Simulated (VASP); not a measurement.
**How plane-wave cutoff and SCF solver change a VASP run on ZnS**

Aim: find what the plane-wave cutoff and SCF solver change for ZnS, and what they cost. The atoms are off their equilibrium sites, so that forces can be compared too. The series runs use PBE. The plane-wave cutoff tried: ENCUT = 170; ENCUT = 210; ENCUT = 250; ENCUT = 280; ENCUT = 320; ENCUT = 360; ENCUT = 440; ENCUT = 550. The SCF solver tried: ALGO = Normal; ALGO = Fast; ALGO = VeryFast; ALGO = All; ALGO = Damped; AMIX = 0.1, BMIX = 0.01; AMIX = 0.8; IMIX = 1, AMIX = 0.2. The atoms of the start are displaced at random from the sites of a F-43m cell.

Main program and level: VASP 6.6.1; PBE; plane waves and PAW (Zn, S).

The database entry behind the starting cell differs from later determinations by our own check (about 0.1 % short), so it need not match the best structure at ambient conditions.

### Step 1. The structure

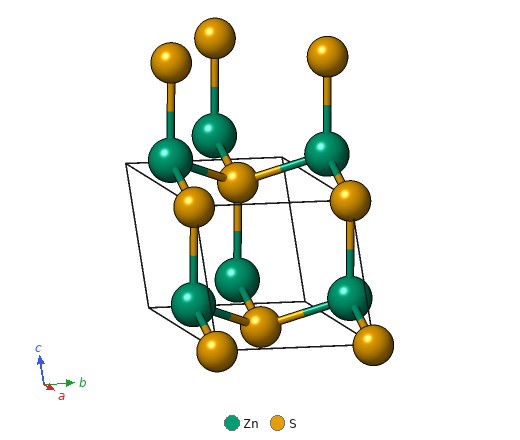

Start, viewed slightly off an axis; zinc teal, sulfur orange. 1×1×2 cells are drawn. This picture shows the conventional cell, with its axes. Some periodic images of atoms are drawn too.

Structure file:

```
Zn S
1.0
     0.00000    2.70200    2.70200
     2.70200    0.00000    2.70200
     2.70200    2.70200    0.00000
Zn S
1 1
Direct
  0.23972 0.24373 0.24780
  0.99096 0.01185 0.98815
```

### Step 2. Plane-wave cutoff: ENCUT = 170

The basis grows with ENCUT, and energy and stress both move with it. PBE, the usual starting point, adds the gradient of the density.

INCAR reads:

```
SYSTEM = ZnS
PREC = Accurate
ENCUT = 170
EDIFF = 1E-06
NELM = 100
ISMEAR = -1
SIGMA = 0.05
LREAL = .FALSE.
ALGO = Normal
GGA = PE
NBANDS = 15
LORBIT = 11
LWAVE = .FALSE.
LCHARG = .FALSE.
KPAR = 2
ISIF = 2
```

POSCAR reads:

```
ZnS
1.0
    0.0000000000      2.7020000000      2.7020000000
    2.7020000000      0.0000000000      2.7020000000
    2.7020000000      2.7020000000      0.0000000000
Zn S
1 1
Direct
    0.2397190000      0.2437320000      0.2477960000
   -0.0090390000      0.0118540000     -0.0118510000
```

KPOINTS reads:

```
Automatic mesh
0
Gamma
9 9 9
0 0 0
```

Potentials, in the order of the species: Zn and S (PBE family, release 64).

Launch:

```sh
$ mpirun -np 2 vasp_std
```

What it wrote:

```text
[banner, memory and clock lines left out]
running    2 mpi-ranks, on    1 nodes
 distrk:  each k-point on    1 cores,    2 groups
 distr:  one band on    1 cores,    1 groups

 POSCAR found type information on POSCAR ZnS
 POSCAR found :  2 types and       2 ions
 LDA part: xc-table for (Slater+PW92), standard interpolation
 POSCAR, INCAR and KPOINTS ok, starting setup
 FFT: planning ... GRIDC
 FFT: planning ... GRID_SOFT
 FFT: planning ... GRID
 WAVECAR not read
 entering main loop
       N       E                     dE             d eps       ncg     rms          rms(c)
DAV:   1     0.376127350053E+02    0.37613E+02   -0.46146E+03 11188   0.533E+02
DAV:   2    -0.466072130150E+01   -0.42273E+02   -0.41013E+02 13771   0.136E+02
DAV:   3    -0.561962252785E+01   -0.95890E+00   -0.95811E+00 12616   0.213E+01
DAV:   4    -0.562278620749E+01   -0.31637E-02   -0.31635E-02 14247   0.127E+00
DAV:   5    -0.562280445033E+01   -0.18243E-04   -0.18243E-04 12637   0.883E-02    0.148E+01
DAV:   6    -0.435952117870E+01    0.12633E+01   -0.37327E+00 12049   0.491E+01    0.920E+00
DAV:   7    -0.440915777479E+01   -0.49637E-01   -0.57006E-01 11538   0.467E+00    0.486E+00
DAV:   8    -0.441235626915E+01   -0.31985E-02   -0.34972E-02 12476   0.253E+00    0.486E-01
DAV:   9    -0.441167021769E+01    0.68605E-03   -0.43393E-03 12525   0.102E+00    0.218E-01
DAV:  10    -0.441192296626E+01   -0.25275E-03   -0.10944E-03 12959   0.362E-01    0.122E-01
DAV:  11    -0.441191254193E+01    0.10424E-04   -0.29954E-04 12987   0.243E-01    0.188E-02
DAV:  12    -0.441191880053E+01   -0.62586E-05   -0.23727E-05 12952   0.360E-02    0.843E-03
DAV:  13    -0.441191946160E+01   -0.66106E-06   -0.10328E-06 12306   0.680E-03
   1 F= -.44119195E+01 E0= -.44119195E+01  d E =-.431269E-10
```

The job ended after 30 s (2 MPI ranks of AMD EPYC 7R13 (Zen 3), shared host; peak memory 0.22 GiB; 58 s of CPU time).

Lines that name or quote the potential files are left out of all logs, and their timing lines are given in words.

Parts of OUTCAR (step 2):

```text
ion  position               nearest neighbor table
   1  0.240  0.244  0.248-   2 2.31   2 2.31   2 2.34   2 2.40
   2  0.991  0.012  0.988-   1 2.31   1 2.31   1 2.34   1 2.40

  LATTYP: Found a face centered cubic cell.
 ALAT       =     5.4040000000

 Subroutine GETGRP returns: Found  1 space group operations
 (whereof  1 operations were pure point group operations)

The static configuration has the point symmetry C_1 .

 Found    365 irreducible k-points:

   k-points           NKPTS =    365   k-points in BZ     NKDIM =    365   number of bands    NBANDS=     15

   dimension x,y,z NGX =    16 NGY =   16 NGZ =   16
   dimension x,y,z NGXF=    32 NGYF=   32 NGZF=   32

   ENCUT  =  170.0 eV  12.49 Ry    3.53 a.u.   4.06  4.06  4.06*2*pi/ulx,y,z

   NELECT =      18.0000    total number of electrons

 k-points in reciprocal lattice and weights: Automatic mesh
   0.00000000  0.00000000  0.00000000       0.001
   0.11111111  0.00000000  0.00000000       0.003
   0.00000000  0.11111111  0.00000000       0.003
   0.00000000  0.00000000  0.11111111       0.003
   0.11111111  0.11111111  0.11111111       0.003
   0.22222222  0.00000000  0.00000000       0.003
   0.00000000  0.22222222  0.00000000       0.003
   0.00000000  0.00000000  0.22222222       0.003
   0.22222222  0.22222222  0.22222222       0.003
[...]
-0.44444444  0.22222222 -0.22222222       0.003
   0.22222222  0.44444444 -0.33333333       0.003

 average (electrostatic) potential at core
       1 -38.4810       2 -88.9217

 E-fermi :   3.1535

 k-point     1 :       0.0000    0.0000    0.0000
  band No.  band energies     occupation
    ...
      5      -5.3229      2.00000
      6      -5.3221      2.00000
      7       2.0857      2.00000
      8       2.1199      2.00000
      9       2.1644      2.00000
     10       4.0968      0.00000
     11       8.5939      0.00000
     12       8.6132      0.00000
     13       8.6429      0.00000
     14      13.7671      0.00000
    ...

 k-point     2 :       0.1111    0.0000    0.0000
  band No.  band energies     occupation
    ...
      5      -5.2809      2.00000
      6      -5.2701      2.00000
      7       1.1627      2.00000
      8       1.9758      2.00000
      9       2.0618      2.00000
     10       4.8519      0.00000
     11       8.4856      0.00000
     12       8.7942      0.00000
     13       8.8752      0.00000
     14      13.8213      0.00000
    ...

 k-point     3 :       0.0000    0.1111    0.0000
  band No.  band energies     occupation
    ...
      5      -5.2734      2.00000
      6      -5.2686      2.00000
      7       1.2133      2.00000
      8       1.9849      2.00000
      9       2.0263      2.00000
     10       4.8336      0.00000
     11       8.4770      0.00000
     12       8.7971      0.00000
     13       8.8446      0.00000
     14      13.8497      0.00000
    ...

  Total      -27.6010286    -27.6005222    -27.6208830      0.3372731      0.1278251     -0.1253075
  in kB    -1120.8559988  -1120.8354307  -1121.6622684     13.6963935      5.1908785     -5.0886397
  external PRESSURE =   -1121.1178993 kB  Pullay stress =       0.0000000 kB

  energy-cutoff  :      170.00
  volume of cell :       39.45
      direct lattice vectors                 reciprocal lattice vectors
     0.000000000  2.702000000  2.702000000    -0.185048113  0.185048113  0.185048113
     2.702000000  0.000000000  2.702000000     0.185048113 -0.185048113  0.185048113
     2.702000000  2.702000000  0.000000000     0.185048113  0.185048113 -0.185048113

 POSITION                                       TOTAL-FORCE (eV/Angst)
 -----------------------------------------------------------------------------------
      1.32811      1.31727      1.30628         0.127187     -0.120185      0.332670
      2.70201      5.34756      2.70961        -0.127187      0.120185     -0.332670
 -----------------------------------------------------------------------------------
    total drift:                                0.005275      0.004902     -0.003498

  FREE ENERGIE OF THE ION-ELECTRON SYSTEM (eV)
  ---------------------------------------------------
  free  energy   TOTEN  =        -4.4119194616 eV

  energy  without entropy=       -4.4119194616  energy(sigma->0) =       -4.41191946

 total charge
# of ion       s       p       d       tot
------------------------------------------
    1        0.535   0.490  10.009  11.033
    2        1.337   2.570   0.000   3.906
--------------------------------------------------
tot          1.872   3.059  10.009  14.940

[... 3 further parts left out ...]
```

The gap is read on the k-mesh alone, so it is an upper bound where the band edges lie off the mesh.

This step gave:

```yaml
scf_cycles: 13
electrons: 18
bands: 15
irreducible_k_points: 365
symmetry_operations: 1
free_energy_toten: -4.412 eV
fermi_energy: 3.154 eV
pressure: -112.1 GPa
metallic: no
valence_top_at_k: 0, 0, 0
conduction_bottom_at_k: 0, 0, 0
least_direct_gap_at_k: 0, 0, 0
gap_on_the_k_mesh: 1.932 eV
least_direct_gap_on_the_k_mesh: 1.932 eV
```

The series starts at -2.2060 eV an atom and -112.11 GPa, after 13 cycles in 30 s.

### Step 3. Plane-wave cutoff: ENCUT = 210

INCAR: that of step 2 with these lines changed.

```diff
@@ -2,3 +2,3 @@
 PREC = Accurate
-ENCUT = 170
+ENCUT = 210
 EDIFF = 1E-06
```

POSCAR is that of step 2.

KPOINTS is that of step 2.

Launch:

```sh
$ mpirun -np 2 vasp_std
```

What it wrote:

```text
[... set-up lines as in an earlier step ...]
 entering main loop
       N       E                     dE             d eps       ncg     rms          rms(c)
DAV:   1     0.470474111331E+02    0.47047E+02   -0.51799E+03 11045   0.685E+02
DAV:   2    -0.530851646091E+01   -0.52356E+02   -0.50159E+02 13547   0.161E+02
DAV:   3    -0.710879614379E+01   -0.18003E+01   -0.17978E+01 12819   0.320E+01
DAV:   4    -0.711726846800E+01   -0.84723E-02   -0.84717E-02 14163   0.223E+00
[...]
DAV:  11    -0.661121642770E+01   -0.52823E-04   -0.10427E-04 12063   0.763E-02    0.116E-02
DAV:  12    -0.661121352512E+01    0.29026E-05   -0.51467E-06 13714   0.225E-02    0.460E-03
DAV:  13    -0.661121406929E+01   -0.54418E-06   -0.24434E-06 11968   0.125E-02
   1 F= -.66112141E+01 E0= -.66112141E+01  d E =-.216620E-10
```

It took 43 s on 2 MPI ranks; peak memory 0.27 GiB; 83 s of CPU time.

From OUTCAR (step 3):

```text
  Total       -5.6978139     -5.6992231     -5.7191917      0.3185858      0.1215538     -0.1163262
  in kB     -231.3837275   -231.4409557   -232.2518638     12.9375160      4.9362031     -4.7239135
  external PRESSURE =    -231.6921823 kB  Pullay stress =       0.0000000 kB

 POSITION                                       TOTAL-FORCE (eV/Angst)
 -----------------------------------------------------------------------------------
      1.32811      1.31727      1.30628         0.109258     -0.107907      0.303076
      2.70201      5.34756      2.70961        -0.109258      0.107907     -0.303076
 -----------------------------------------------------------------------------------
    total drift:                               -0.002433     -0.000472      0.000289

  FREE ENERGIE OF THE ION-ELECTRON SYSTEM (eV)
  ---------------------------------------------------
  free  energy   TOTEN  =        -6.6112140693 eV

  energy  without entropy=       -6.6112140693  energy(sigma->0) =       -6.61121407

[... 1 part as in an earlier step ...]

[... 2 further parts left out ...]
[key lines of the parts left out:]
E-fermi :   3.0867
```

Against the run before the energy moves by -1099.65 meV an atom and the pressure by +88.94 GPa, after 13 cycles in 43 s.

### Step 4. Plane-wave cutoff: ENCUT = 250

INCAR: that of step 3 with these lines changed.

```diff
@@ -2,3 +2,3 @@
 PREC = Accurate
-ENCUT = 210
+ENCUT = 250
 EDIFF = 1E-06
```

POSCAR is that of step 3.

KPOINTS is that of step 3.

Launch:

```sh
$ mpirun -np 2 vasp_std
```

What it wrote:

```text
[... set-up lines as in an earlier step ...]
 entering main loop
       N       E                     dE             d eps       ncg     rms          rms(c)
DAV:   1     0.559057545053E+02    0.55906E+02   -0.56866E+03 10990   0.819E+02
DAV:   2    -0.458243880905E+01   -0.60488E+02   -0.57758E+02 13197   0.182E+02
DAV:   3    -0.722291365801E+01   -0.26405E+01   -0.26352E+01 13099   0.407E+01
DAV:   4    -0.723991665635E+01   -0.17003E-01   -0.17001E-01 13932   0.338E+00
[...]
DAV:  10    -0.680396976250E+01   -0.16430E-03   -0.23855E-04 12715   0.116E-01    0.557E-02
DAV:  11    -0.680396120312E+01    0.85594E-05   -0.23767E-05 13470   0.429E-02    0.612E-03
DAV:  12    -0.680396127383E+01   -0.70710E-07   -0.45136E-06 12644   0.179E-02
   1 F= -.68039613E+01 E0= -.68039613E+01  d E =-.345437E-10
```

The job ended after 46 s (2 MPI ranks; peak memory 0.31 GiB; 89 s of CPU time).

From OUTCAR (step 4):

```text
  Total       -0.6442564     -0.6437165     -0.6636316      0.3020227      0.1128164     -0.1105691
  in kB      -26.1627441    -26.1408201    -26.9495541     12.2649027      4.5813842     -4.4901221
  external PRESSURE =     -26.4177061 kB  Pullay stress =       0.0000000 kB

 POSITION                                       TOTAL-FORCE (eV/Angst)
 -----------------------------------------------------------------------------------
      1.32811      1.31727      1.30628         0.108073     -0.106794      0.295519
      2.70201      5.34756      2.70961        -0.108073      0.106794     -0.295519
 -----------------------------------------------------------------------------------
    total drift:                               -0.000046     -0.000909     -0.000504

  FREE ENERGIE OF THE ION-ELECTRON SYSTEM (eV)
  ---------------------------------------------------
  free  energy   TOTEN  =        -6.8039612738 eV

  energy  without entropy=       -6.8039612738  energy(sigma->0) =       -6.80396127

[... 1 part as in an earlier step ...]

[... 2 further parts left out ...]
[key lines of the parts left out:]
E-fermi :   3.1164
```

Against the run before the energy moves by -96.37 meV an atom and the pressure by +20.53 GPa, after 12 cycles in 46 s.

### Step 5. Plane-wave cutoff: ENCUT = 280

INCAR: that of step 4 with these lines changed.

```diff
@@ -2,3 +2,3 @@
 PREC = Accurate
-ENCUT = 250
+ENCUT = 280
 EDIFF = 1E-06
```

POSCAR is that of step 4.

KPOINTS is that of step 4.

Launch:

```sh
$ mpirun -np 2 vasp_std
```

What it wrote:

```text
[... set-up lines as in an earlier step ...]
 entering main loop
       N       E                     dE             d eps       ncg     rms          rms(c)
DAV:   1     0.610709401327E+02    0.61071E+02   -0.60725E+03 10982   0.912E+02
DAV:   2    -0.401686129038E+01   -0.65088E+02   -0.61857E+02 12868   0.196E+02
DAV:   3    -0.723006546287E+01   -0.32132E+01   -0.32044E+01 13400   0.460E+01
DAV:   4    -0.725443767664E+01   -0.24372E-01   -0.24368E-01 13659   0.420E+00
[...]
DAV:  10    -0.682518557901E+01   -0.16390E-03   -0.22389E-04 12645   0.181E-01    0.497E-02
DAV:  11    -0.682517697378E+01    0.86052E-05   -0.51774E-05 13421   0.122E-01    0.835E-03
DAV:  12    -0.682517772967E+01   -0.75588E-06   -0.40511E-06 12553   0.201E-02
   1 F= -.68251777E+01 E0= -.68251777E+01  d E =-.542043E-10
```

It took 89 s on 2 MPI ranks; peak memory 0.34 GiB.

OUTCAR, selected parts (step 5):

```text
  Total        0.2532816      0.2533391      0.2334930      0.2979672      0.1098309     -0.1083238
  in kB       10.2855670     10.2879005      9.4819652     12.1002111      4.4601459     -4.3989441
  external PRESSURE =      10.0184776 kB  Pullay stress =       0.0000000 kB

 POSITION                                       TOTAL-FORCE (eV/Angst)
 -----------------------------------------------------------------------------------
      1.32811      1.31727      1.30628         0.107594     -0.106094      0.295514
      2.70201      5.34756      2.70961        -0.107594      0.106094     -0.295514
 -----------------------------------------------------------------------------------
    total drift:                               -0.000744      0.000765      0.000363

  FREE ENERGIE OF THE ION-ELECTRON SYSTEM (eV)
  ---------------------------------------------------
  free  energy   TOTEN  =        -6.8251777297 eV

  energy  without entropy=       -6.8251777296  energy(sigma->0) =       -6.82517773

[... 1 part as in an earlier step ...]

[... 2 further parts left out ...]
[key lines of the parts left out:]
E-fermi :   3.0983
```

Against the run before the energy moves by -10.61 meV an atom and the pressure by +3.64 GPa, after 12 cycles in 89 s.

### Step 6. Plane-wave cutoff: ENCUT = 320

INCAR: that of step 5 with these lines changed.

```diff
@@ -2,3 +2,3 @@
 PREC = Accurate
-ENCUT = 280
+ENCUT = 320
 EDIFF = 1E-06
```

POSCAR is that of step 5.

KPOINTS is that of step 5.

Launch:

```sh
$ mpirun -np 2 vasp_std
```

What it wrote:

```text
[... set-up lines as in an earlier step ...]
 entering main loop
       N       E                     dE             d eps       ncg     rms          rms(c)
DAV:   1     0.655590732394E+02    0.65559E+02   -0.65576E+03 10958   0.101E+03
DAV:   2    -0.354072717259E+01   -0.69100E+02   -0.65427E+02 12721   0.210E+02
DAV:   3    -0.723126189449E+01   -0.36905E+01   -0.36780E+01 13638   0.508E+01
DAV:   4    -0.726274355030E+01   -0.31482E-01   -0.31476E-01 13470   0.493E+00
[...]
DAV:  10    -0.683384856993E+01   -0.16368E-03   -0.20537E-04 12715   0.133E-01    0.415E-02
DAV:  11    -0.683384456130E+01    0.40086E-05   -0.30769E-05 13715   0.744E-02    0.737E-03
DAV:  12    -0.683384540898E+01   -0.84768E-06   -0.34562E-06 12238   0.208E-02
   1 F= -.68338454E+01 E0= -.68338454E+01  d E =-.631010E-10
```

Elapsed: 90 s, on 2 MPI ranks; peak memory 0.38 GiB; 3 min of CPU time.

OUTCAR, selected parts (step 6):

```text
  Total        0.4446611      0.4447179      0.4250011      0.2969189      0.1095960     -0.1081045
  in kB       18.0573381     18.0596450     17.2589608     12.0576439      4.4506077     -4.3900374
  external PRESSURE =      17.7919813 kB  Pullay stress =       0.0000000 kB

 POSITION                                       TOTAL-FORCE (eV/Angst)
 -----------------------------------------------------------------------------------
      1.32811      1.31727      1.30628         0.107964     -0.106461      0.296083
      2.70201      5.34756      2.70961        -0.107964      0.106461     -0.296083
 -----------------------------------------------------------------------------------
    total drift:                               -0.000751      0.000773      0.000330

  FREE ENERGIE OF THE ION-ELECTRON SYSTEM (eV)
  ---------------------------------------------------
  free  energy   TOTEN  =        -6.8338454090 eV

  energy  without entropy=       -6.8338454089  energy(sigma->0) =       -6.83384541

[... 1 part as in an earlier step ...]

[... 2 further parts left out ...]
[key lines of the parts left out:]
E-fermi :   3.0887
```

Against the run before the energy moves by -4.33 meV an atom and the pressure by +0.78 GPa, after 12 cycles in 90 s.

### Step 7. Plane-wave cutoff: ENCUT = 360

INCAR: that of step 6 with these lines changed.

```diff
@@ -2,3 +2,3 @@
 PREC = Accurate
-ENCUT = 320
+ENCUT = 360
 EDIFF = 1E-06
```

POSCAR is that of step 6.

KPOINTS is that of step 6.

Launch:

```sh
$ mpirun -np 2 vasp_std
```

What it wrote:

```text
[... set-up lines as in an earlier step ...]
 entering main loop
       N       E                     dE             d eps       ncg     rms          rms(c)
DAV:   1     0.697910101375E+02    0.69791E+02   -0.69922E+03 10982   0.111E+03
DAV:   2    -0.305252519436E+01   -0.72844E+02   -0.68822E+02 12371   0.223E+02
DAV:   3    -0.722505515524E+01   -0.41725E+01   -0.41553E+01 13715   0.549E+01
DAV:   4    -0.726369998985E+01   -0.38645E-01   -0.38635E-01 13218   0.555E+00
[...]
DAV:  10    -0.683380741504E+01   -0.16550E-03   -0.20777E-04 12764   0.126E-01    0.399E-02
DAV:  11    -0.683380348089E+01    0.39342E-05   -0.27458E-05 13820   0.654E-02    0.726E-03
DAV:  12    -0.683380427313E+01   -0.79224E-06   -0.34304E-06 12322   0.212E-02
   1 F= -.68338043E+01 E0= -.68338043E+01  d E =-.729388E-10
```

Elapsed: 85 s, on 2 MPI ranks; peak memory 0.41 GiB.

From OUTCAR (step 7):

```text
  Total        0.4169747      0.4170298      0.3972538      0.2975996      0.1099589     -0.1084643
  in kB       16.9330139     16.9352507     16.1321627     12.0852841      4.4653424     -4.4046515
  external PRESSURE =      16.6668091 kB  Pullay stress =       0.0000000 kB

 POSITION                                       TOTAL-FORCE (eV/Angst)
 -----------------------------------------------------------------------------------
      1.32811      1.31727      1.30628         0.108214     -0.106710      0.296626
      2.70201      5.34756      2.70961        -0.108214      0.106710     -0.296626
 -----------------------------------------------------------------------------------
    total drift:                               -0.000748      0.000773      0.000316

  FREE ENERGIE OF THE ION-ELECTRON SYSTEM (eV)
  ---------------------------------------------------
  free  energy   TOTEN  =        -6.8338042731 eV

  energy  without entropy=       -6.8338042731  energy(sigma->0) =       -6.83380427

[... 1 part as in an earlier step ...]

[... 2 further parts left out ...]
[key lines of the parts left out:]
E-fermi :   3.0792
```

Against the run before the energy moves by +0.02 meV an atom and the pressure by -0.11 GPa, after 12 cycles in 85 s.

[end of part 1 of 3]

[Lines on the potential files, build, host, timing and source positions are cut from VASP's logs without a mark.]

[Logs are printed without paths, hosts, clocks, repeated set-up lines and the standing remarks that a program may print on its own settings, such as how far it seeks lower states.]

[Hosts, paths, dates, database ids (printed as entryN), source tags and the programs' standing remarks are cut or masked in the printed files.]

[A measured line is paired with the nearest computed mode of its activity, which favours agreement.]

[In band tables of VASP the shares of atoms and orbitals are scaled to a sum of 1 inside the atoms' spheres.]
